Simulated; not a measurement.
# Monte Carlo simulation of the spins in Co

Co in the trigonal space group P3̄m1; a = 2.487 Å and c = 4.063 Å. Classical Heisenberg spins (512 of them), simulated by Monte Carlo with exchange couplings computed with PBEsol.

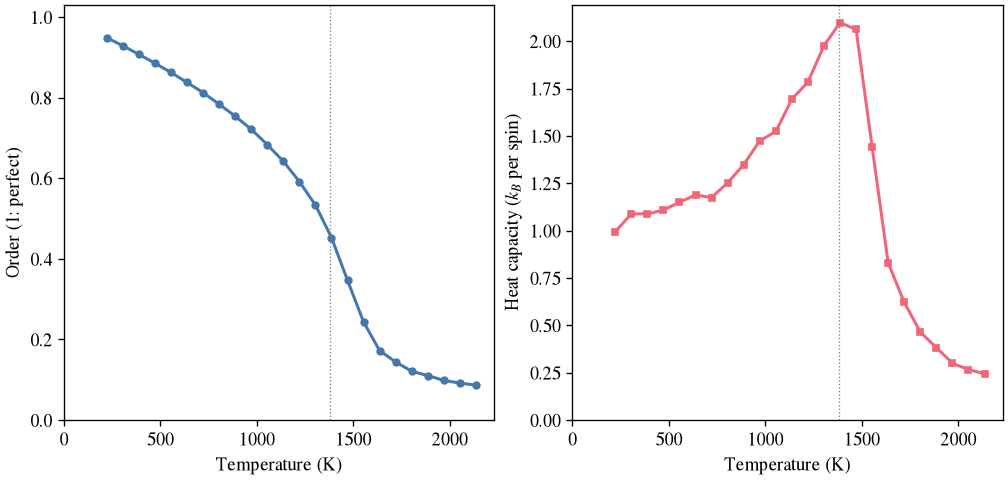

The heat capacity peaks near 1381 K, where the ferromagnetic order breaks down; the grid of temperatures makes this uncertain by some 83 K. Mean-field theory with the same couplings puts the transition at 1853 K, about 30 % higher, because it leaves out the fluctuations of neighbouring spins. Couplings and temperature belong to the order that was computed; the real material may order differently. Above the peak a little order remains because the simulated piece of crystal is finite, and the scatter of the points is statistical. Towards low temperature the heat capacity tends to one k_B per spin, not to zero: the spins are classical vectors.

Co normally takes another structure (P6₃/mmc).

The underlying crystal structure is not the ambient form of Co, or its cell was measured under non-ambient conditions.

The run (SCF, exchange couplings and bands, from a saved state, PBEsol, spin-polarised, Co, 2 atoms, k-mesh 18×18×10, cutoff 420 eV) took 17 min on 4 threads of Arm Neoverse V2, shared host. The earlier runs whose files it reads are not counted.
